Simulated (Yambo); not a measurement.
# Optical absorption of PbI₂ with and without excitons

PbI₂, trigonal, space group P3̄m1 (No. 164), a = 4.555 Å and c = 6.977 Å. Yambo solved the Bethe–Salpeter equation on PBE bands, whose empty ones were raised by 0.83 eV, with 4 filled and 6 empty bands (spin–orbit coupling is included, and each band holds one electron). The dashed curve leaves the interaction of electron and hole out. All lines were widened by a Gaussian of 0.44 eV.

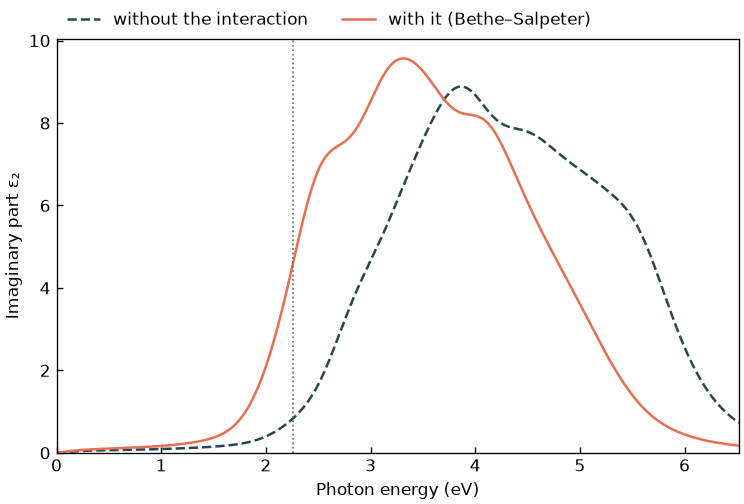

The dotted line marks the smallest vertical gap on the mesh, 2.26 eV. The interaction adds strength to the first part of the spectrum. The tallest peak lies at 3.3 eV with the interaction and at 3.9 eV without.

On a mesh of 9 × 9 × 6 k-points a binding energy isn't settled, but the trend is clear. All energies rest on the gap that was put in, which can be off by over 1 eV. Only the bands nearest the gap take part, so both curves lack strength, most of all at high energy.

Unless a measurement is named, the values are calculated.

The run (Yambo, BSE, from stored screening, PBE, spin-orbit, PbI2, 3 atoms, k-mesh 9×9×6, cutoff 76 Ry, 6 empty bands) took 2.5 min on 8 MPI ranks × 2 threads of Arm Neoverse V2, shared host. The earlier runs whose files it reads are not counted.
